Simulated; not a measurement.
# GeSb4Te7: single-point calculation

- system: GeSb4Te7 (12 atoms in the cell)
- method: DFT, r2SCAN, plane waves, PAW, no spin polarisation

The structure derives from a Materials Project entry. Figures and captions count atoms from 1; the log counts them from 0 in places.

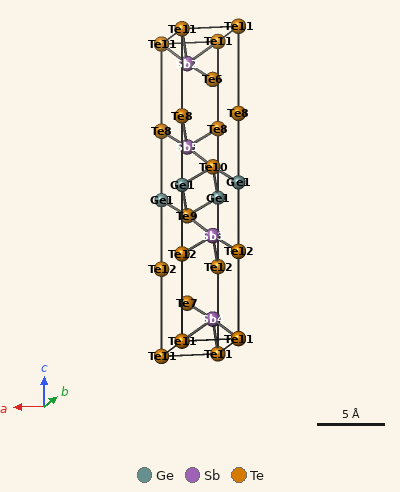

Fig. 1: The structure as given in the input (ball-and-stick view of the cell of the calculation, seen at an oblique angle; atoms are numbered from 1 in the order of the input). An atom can appear more than once, as a periodic image. Near neighbours in the periodic cell (some may lie outside the picture): Ge has 6 Te at 2.98 Å; Sb has 6 Te at 2.99 to 3.18 Å; Te has 3 Sb at 2.99 to 3.00 Å; Te has 3 Ge at 2.98 Å and 3 Sb at 3.18 Å; Te has 6 Sb at 3.16 Å.

**Summary**

| quantity | value |
| --- | --- |
| outcome | converged |
| space group (tolerance 0.01 Å) | P-3m1 (164) |
| electrons treated | 186 |
| free energy | −79264.5163 eV |
| Fermi energy | 9.189 eV |
| gap on the k-point mesh | 0.46 eV |
| pressure | 0.74 GPa |
| largest force (length of the vector) | 0.009 eV/Å |
| hardware | 4 threads of AMD EPYC (Zen 3), 189 GiB of memory available, shared host |
| wall time | 41 s (CPU time 2.5 min) |
| peak memory | 2.4 GiB |

**Remarks**

Settings chosen away from the usual ones: basis.xc_grid set to 4.

**Input file**
```yaml
crystal:
  lattice:
    - [4.2676164908, 0.0, 0.0]
    - [-2.1338082454, 3.6958642947, 0.0]
    - [0.0, 0.0, 24.352087051]
  atoms:
    - { symbol: Ge, position: [0.0, 0.0, 0.5] }
    - { symbol: Sb, position: [0.6666666667, 0.3333333333, 0.9185022757] }
    - { symbol: Sb, position: [0.3333333333, 0.6666666667, 0.3485842422] }
    - { symbol: Sb, position: [0.3333333333, 0.6666666667, 0.0814977243] }
    - { symbol: Sb, position: [0.6666666667, 0.3333333333, 0.6514157578] }
    - { symbol: Te, position: [0.3333333333, 0.6666666667, 0.8485784843] }
    - { symbol: Te, position: [0.6666666667, 0.3333333333, 0.1514215157] }
    - { symbol: Te, position: [0.0, 0.0, 0.7208787061] }
    - { symbol: Te, position: [0.6666666667, 0.3333333333, 0.4311988054] }
    - { symbol: Te, position: [0.3333333333, 0.6666666667, 0.5688011946] }
    - { symbol: Te, position: [0.0, 0.0, 0.0] }
    - { symbol: Te, position: [0.0, 0.0, 0.2791212939] }
basis:
  ecutwfc: 500
  xc_grid: 4
kpoints:
  mp_grid: { grid: [6, 6, 2] }
hamiltonian:
  xc: r2scan
scf:
  occupations: { method: gaussian, width: 0.02 }
output:
  forces: true
  eigenvalues: true
  stress: true
```

Launch command:
```bash
dft run input.yaml --threads 4 --pin off --max-ram 10240MiB --backend cpu --events-out ev --progress --plain --runs-dir out
```

**The program's output**
```
Engine: dft, x86_64-unknown-linux-gnu
Pseudopotentials: kind: paw
Pseudopotential: Ge, paw, valence charge 14, recommended cutoff 500 eV (meta_gga), Ge.paw
Pseudopotential: Sb, paw, valence charge 15, recommended cutoff 500 eV (meta_gga), Sb.paw
Pseudopotential: Te, paw, valence charge 16, recommended cutoff 500 eV (meta_gga), Te.paw
Functional definition: r2SCAN
  parameter k0 = 0.174
  parameter k1 = 0.065
  parameter a1 = 4.9479
  exchange = r2scan_x(k0 = k0, k1 = k1, a1 = a1)
  correlation = r2scan_c
Crystal: 12 atoms, lattice volume = 384.094 Å³
Basis set: ecut = 500 eV, 9779 PW (Γ), exchange–correlation on 128×128×720 points (64 copies of the dense FFT grid, shifted against one another)
Bands: 112, of which v1, the nominal top of the filled ones, is band 93 counted from 1 (92 counted from 0)
Symmetry: 12 space group operations
Space group: P-3m1 (ITA 164), of the structure as read, at distance tolerance 7.3e-5 Å
k-points: 14 of 72
Non-local potential: Ge, projectors of the file, l = 0: 2, l = 1: 2, l = 2: 3, l = 3: 1
Non-local potential: Sb, projectors of the file, l = 0: 2, l = 1: 2, l = 2: 2, l = 3: 2
Non-local potential: Te, projectors of the file, l = 0: 2, l = 1: 2, l = 2: 2, l = 3: 2
PAW form: soft (Blöchl's): semilocal exchange-correlation on the pseudo side does not see the compensation charge
PAW frozen core: Ge, regenerated for the run's functional (the file was generated under x = pbe(κ = 0.804, μ = 0.2195149727645171), c = pbe(β = 0.06672455060314922))
PAW frozen core: Sb, regenerated for the run's functional (the file was generated under x = pbe(κ = 0.804, μ = 0.2195149727645171), c = pbe(β = 0.06672455060314922))
PAW frozen core: Te, regenerated for the run's functional (the file was generated under x = pbe(κ = 0.804, μ = 0.2195149727645171), c = pbe(β = 0.06672455060314922))
PAW one-centre angular grid: Ge, 590 points (default); XC on 160 Gauss nodes
PAW one-centre angular grid: Sb, 590 points (default); XC on 160 Gauss nodes
PAW one-centre angular grid: Te, 590 points (default); XC on 160 Gauss nodes
Initial density: superposition of atomic densities (neutral atoms: chi_scale 0, normalization atom), corrected by the library's trained network
Initial wavefunctions: pseudopotential atomic-orbital guess
Functional: x = r2scan, c = r2scan; τ floored in thin density (d = 2e-4 eV/Å³)
SCF iter   1: F=—  HF=-79264.462830 eV  |F-HF|=—  |Δ(HF+E_count)|=         —  Δρ=3.79e-3  dr2=8.43e-2  dr2_τ=7.91e-3  ethr=1.77e-3  ⟨swp⟩=6.4  Hψ=5944  notcnv=0  defer=40
preconditioner: auto → Resta (q_TF=auto, 2.418 Å⁻¹)  ε∞=4.1  [insulator: Δε(μ)=0.442 eV  Ē_g=8.739 eV  σ=0.020 eV  W_gap=1.00  n_scr=96 (ndim 8)  ℏωp=15.4 eV  f_vac=0.022  D(μ)=0.00/eV (n_scr^D=0)  ε∞_Penn≈4.1]
SCF iter   2: F=—  HF=-79264.514855 eV  |F-HF|=—  |Δ(HF+E_count)|=   5.20e-2  Δρ=2.01e-3  dr2=4.23e-2  dr2_τ=2.18e-4  ethr=4.53e-5  ⟨swp⟩=3.0  Hψ=2516  notcnv=0  defer=169
SCF iter   3: F=—  HF=-79264.516784 eV  |F-HF|=—  |Δ(HF+E_count)|=   1.93e-3  Δρ=1.26e-3  dr2=3.93e-2  dr2_τ=1.30e-4  ethr=2.27e-5  ⟨swp⟩=3.0  Hψ=1779  notcnv=0  defer=127
automatic band count: iteration 3 solves 109 bands in place of 112: the levels show a gap, and the empty bands left out lie too high to hold charge; the band table lists the bands solved (type scf.n_extra_bands for more)
SCF iter   4: F=—  HF=-79264.515855 eV  |F-HF|=—  |Δ(HF+E_count)|=   9.29e-4  Δρ=5.69e-4  dr2=2.66e-3  dr2_τ=3.35e-5  ethr=2.11e-5  ⟨swp⟩=2.4  Hψ=1642  notcnv=0  defer=127
SCF iter   5: F=—  HF=-79264.516133 eV  |F-HF|=—  |Δ(HF+E_count)|=   2.78e-4  Δρ=2.03e-4  dr2=3.20e-4  dr2_τ=3.84e-6  ethr=1.43e-6  ⟨swp⟩=1.4  Hψ=1735  notcnv=0  defer=96
automatic band count: iteration 5 solves 107 bands in place of 109: the levels show a gap, and the empty bands left out lie too high to hold charge; the band table lists the bands solved (type scf.n_extra_bands for more)
SCF iter   6: F=—  HF=-79264.516182 eV  |F-HF|=—  |Δ(HF+E_count)|=   4.86e-5  Δρ=9.41e-5  dr2=5.63e-5  dr2_τ=5.39e-7  ethr=1.72e-7  ⟨swp⟩=2.0  Hψ=1934  notcnv=0  defer=96
SCF iter   7: F=—  HF=-79264.516265 eV  |F-HF|=—  |Δ(HF+E_count)|=   8.36e-5  Δρ=3.07e-5  dr2=4.16e-6  dr2_τ=7.34e-8  ethr=3.03e-8  ⟨swp⟩=2.0  Hψ=1950  notcnv=0  defer=96
SCF iter   8: F=—  HF=-79264.516267 eV  |F-HF|=—  |Δ(HF+E_count)|=   1.89e-6  Δρ=9.12e-6  dr2=4.08e-7  dr2_τ=4.34e-9  ethr=2.24e-9  ⟨swp⟩=2.0  Hψ=1934  notcnv=0  defer=96
SCF iter   9: F=-79264.516267 eV  HF=-79264.516267 eV  |F-HF|=1.34e-9  |Δ(HF+E_count)|=   7.01e-8  Δρ=2.48e-6  dr2=2.43e-8  dr2_τ=4.54e-10  ethr=5.38e-11  ⟨swp⟩=11.1  Hψ=6700  notcnv=0
SCF 1 converged in 9 iterations: F = -79264.516267 eV  dr2 = 2.43e-8
  greatest PAW one-centre occupation: 0.998 electrons in one spin orbital (limit 2), on the Ge atom at site 0 (counted from 0), in its partial waves of l = 2
SCF converged after 9 iterations
Free energy (F): -79264.516267 eV
Harris-Foulkes:  -79264.516267 eV  (|F-HF|=1.34e-9)
Internal energy: -79264.516267 eV  (E = F + TS)
E sigma→0 (E₀):  -79264.516267 eV
Fermi energy:    9.189244 eV
--- Per-component energies (eV) ---
  E_band       = -2840.538439
  E_kinetic    = 2190.644984
  E_local      = -19021.648915  (includes V_loc(G=0)·N_el)
  E_nonlocal   = -310.013714
  E_hartree    = 10274.856490
  E_xc         = -1382.394275
  E_vxc        = -1257.658928  (∫ρ·V_xc dr)
  E_paw        = -53235.222479  (= ΣΔE_a)
  E_vpaw       = -5070.916280  (= ΣTr[D̂ρ^β])
  E_aug_tail   = -0.000241  (compensation charges beyond the density's cutoff)
  E_vtau       = 79.357040  (kinetic-family band-sum trace: ∫τ·v_τ [+ j·A + Jᵃ·Aᵃ] dr)
  E_ewald      = -17783.670488
  E_core_change = 2.932370  (= ΣΔE_core)
  E_smearing   = -0.000000  (= −TS)
  E_closure    = 0.000000  (closes the sum)
  Σ components = -79264.516267   (vs F -79264.516267, Δ=0.00e0)
--- Forces (eV/Å), atoms counted from 1 ---
  atom   1  Ge     0.00000000     0.00000000     0.00000000
  atom   2  Sb     0.00000000     0.00000000     0.00364595
  atom   3  Sb    -0.00000000     0.00000000     0.00510620
  atom   4  Sb     0.00000000    -0.00000000    -0.00364595
  atom   5  Sb    -0.00000000    -0.00000000    -0.00510620
  atom   6  Te     0.00000000    -0.00000000     0.00066438
  atom   7  Te     0.00000000     0.00000000    -0.00066438
  atom   8  Te     0.00000000     0.00000000     0.00015571
  atom   9  Te     0.00000000    -0.00000000    -0.00872302
  atom  10  Te     0.00000000     0.00000000     0.00872302
  atom  11  Te    -0.00000000     0.00000000     0.00000000
  atom  12  Te     0.00000000    -0.00000000    -0.00015571
  max |Σ_I F_I| component: 2.31e-18 eV/Å
--- Stress (GPa, compression-positive) ---
        0.753315       0.000000      -0.000000
        0.000000       0.753315      -0.000000
        0.000000      -0.000000       0.728362
  P = ⅓ Tr σ = 0.7450 GPa (7.450 kbar)
--- Band table (eV; the first three rows and the last of 14) ---
  k-point 0: bands = ["-28.9805", "-28.9805", "-28.9805", "-28.9805", "-28.9632", "-28.9632", "-28.9632", "-28.9632", "-28.9551", "-28.9551", "-28.9302", "-28.9302", "-28.9302", "-28.9302", "-28.9190", "-28.9190", "-28.9190", "-28.9190", "-28.9135", "-28.9135", "-28.7905", "-28.7902", "-28.7877", "-28.7877", "-28.7867", "-28.7867", "-28.7804", "-28.7716", "-28.7716", "-28.7673", "-28.7673", "-28.7672", "-28.7672", "-28.7350", "-28.7350", "-21.5930", "-21.5930", "-21.5930", "-21.5930", "-21.5888", "-21.5888", "-21.5875", "-21.5875", "-21.5875", "-21.5875", "-21.5788", "-21.5788", "-21.5779", "-21.5779", "-21.5768", "-21.5764", "-21.5742", "-21.5742", "-21.5739", "-21.5739", "-16.6267", "-16.6267", "-16.6204", "-16.6169", "-16.6169", "-4.8146", "-4.7315", "-4.5393", "-4.1693", "-3.7563", "-2.9864", "-2.9275", "-0.1305", "-0.0534", "0.9473", "1.6960", "2.7767", "5.8097", "6.6100", "6.7412", "6.7412", "6.7621", "6.8033", "6.8033", "6.8076", "6.8076", "7.0016", "7.0016", "7.2565", "7.2565", "7.5411", "7.5411", "7.6264", "7.6264", "7.8357", "7.8556", "8.7014", "8.8670", "9.4734", "9.4734", "9.5627", "9.5754", "9.5754", "9.6158", "10.1317", "10.1317", "10.3154", "10.7352", "10.7352", "10.9189", "11.5276", "11.5276"]
  k-point 1: bands = ["-28.9805", "-28.9805", "-28.9805", "-28.9805", "-28.9632", "-28.9632", "-28.9632", "-28.9632", "-28.9551", "-28.9551", "-28.9302", "-28.9302", "-28.9302", "-28.9302", "-28.9190", "-28.9190", "-28.9190", "-28.9190", "-28.9135", "-28.9135", "-28.7905", "-28.7902", "-28.7877", "-28.7877", "-28.7867", "-28.7867", "-28.7804", "-28.7716", "-28.7716", "-28.7673", "-28.7673", "-28.7672", "-28.7672", "-28.7350", "-28.7350", "-21.5930", "-21.5930", "-21.5930", "-21.5930", "-21.5888", "-21.5888", "-21.5875", "-21.5875", "-21.5875", "-21.5875", "-21.5788", "-21.5788", "-21.5779", "-21.5779", "-21.5768", "-21.5764", "-21.5742", "-21.5742", "-21.5739", "-21.5739", "-16.6267", "-16.6267", "-16.6204", "-16.6169", "-16.6169", "-4.7831", "-4.7794", "-4.5040", "-4.2074", "-3.7204", "-3.0747", "-2.8532", "-0.2680", "0.1501", "0.8217", "1.7810", "2.7426", "5.9455", "6.2410", "6.7427", "6.7427", "6.7872", "6.7872", "6.8254", "6.8254", "6.9945", "6.9945", "7.1932", "7.2684", "7.2684", "7.4313", "7.5158", "7.5158", "7.6446", "7.6446", "8.1156", "8.5869", "8.9574", "9.4216", "9.4216", "9.4663", "9.6563", "9.6563", "9.6952", "10.0849", "10.0849", "10.3074", "10.7584", "10.7584", "10.9204", "11.5208", "11.5208"]
  k-point 2: bands = ["-28.9804", "-28.9804", "-28.9800", "-28.9800", "-28.9634", "-28.9634", "-28.9633", "-28.9633", "-28.9549", "-28.9549", "-28.9302", "-28.9302", "-28.9298", "-28.9298", "-28.9191", "-28.9191", "-28.9189", "-28.9189", "-28.9133", "-28.9133", "-28.7903", "-28.7900", "-28.7878", "-28.7878", "-28.7869", "-28.7867", "-28.7802", "-28.7717", "-28.7716", "-28.7673", "-28.7671", "-28.7668", "-28.7666", "-28.7350", "-28.7345", "-21.5936", "-21.5936", "-21.5918", "-21.5918", "-21.5883", "-21.5883", "-21.5879", "-21.5879", "-21.5875", "-21.5875", "-21.5795", "-21.5787", "-21.5777", "-21.5768", "-21.5761", "-21.5757", "-21.5748", "-21.5743", "-21.5743", "-21.5737", "-16.6276", "-16.6266", "-16.6200", "-16.6170", "-16.6165", "-4.5488", "-4.4665", "-4.2826", "-3.9241", "-3.5364", "-2.8294", "-2.7751", "-0.0866", "-0.0443", "0.7200", "1.2871", "2.1521", "5.0447", "5.1563", "5.4385", "5.5026", "5.9123", "6.0637", "6.0770", "6.0943", "6.2299", "6.3352", "6.6084", "6.6665", "7.0201", "7.1385", "7.5539", "7.6324", "7.7761", "7.8793", "8.2621", "8.3646", "8.7330", "9.7259", "9.8148", "9.9617", "10.1159", "10.2093", "10.4993", "10.5601", "10.7055", "11.1652", "11.2247", "11.2366", "11.8138", "11.9443", "11.9559"]
  k-point 13: bands = ["-28.9794", "-28.9794", "-28.9792", "-28.9792", "-28.9636", "-28.9636", "-28.9635", "-28.9635", "-28.9540", "-28.9540", "-28.9292", "-28.9292", "-28.9290", "-28.9290", "-28.9193", "-28.9193", "-28.9191", "-28.9191", "-28.9124", "-28.9124", "-28.7894", "-28.7894", "-28.7887", "-28.7874", "-28.7874", "-28.7868", "-28.7793", "-28.7720", "-28.7720", "-28.7663", "-28.7660", "-28.7660", "-28.7659", "-28.7339", "-28.7339", "-21.5937", "-21.5937", "-21.5917", "-21.5917", "-21.5881", "-21.5881", "-21.5880", "-21.5880", "-21.5858", "-21.5858", "-21.5798", "-21.5798", "-21.5788", "-21.5774", "-21.5741", "-21.5741", "-21.5739", "-21.5736", "-21.5733", "-21.5733", "-16.6284", "-16.6284", "-16.6187", "-16.6161", "-16.6161", "-2.5201", "-2.5199", "-2.4766", "-2.4766", "-2.4732", "-2.4687", "-2.4687", "-1.1068", "-1.1068", "-1.0848", "-1.0848", "0.0859", "3.5408", "3.6636", "3.6636", "4.0122", "4.0122", "4.0896", "4.3879", "4.3879", "4.6701", "4.9912", "5.3533", "5.3533", "6.0772", "6.0772", "6.1341", "6.6800", "7.4067", "7.4067", "8.0662", "8.0662", "8.1058", "9.9202", "10.1718", "10.1718", "10.9242", "11.2009", "11.2009", "11.6434", "11.6434", "11.8430", "12.7788", "13.0866", "13.0866", "13.8970", "14.0524"]
```

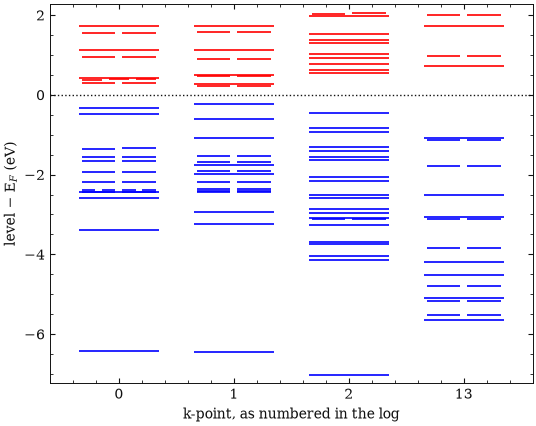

Fig. 2: Kohn–Sham levels near the Fermi level (dotted) at the few k-points that the log prints; levels within 0.02 eV of each other stand side by side. Among these points the highest filled and lowest empty levels are 0.46 eV apart, which is the gap on the mesh.
